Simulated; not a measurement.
# Relaxation around a K vacancy in KPF₆

A K vacancy in KPF₆, a crystal with space group R3̄: neutral, in a supercell of 63 atoms whose total spin moment was set to 1 μB. The atoms were relaxed with PBEsol.

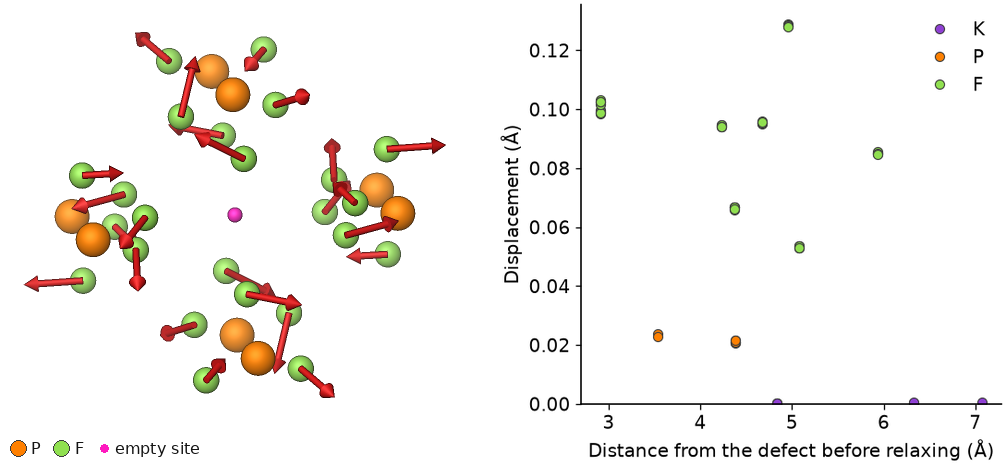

Left: the surroundings of the defect before relaxing, with arrows 15 times as long as the displacements. Right: how far each atom moves.

The nearest neighbours of the empty site are twelve F. Their distance from it grows from 2.91 to 2.97 Å on average. Most of their motion is sideways. The largest displacement is 0.13 Å; beyond 4.8 Å, half the shortest distance between a defect and its periodic image, no atom moves by more than 0.13 Å.

Measured cost: 1.9 min on 4 threads of Arm Neoverse V2, shared host (relaxation of atoms, PBEsol, spin-polarised, K7P8F48, 63 atoms, k-mesh 1×1×1, cutoff 420 eV).
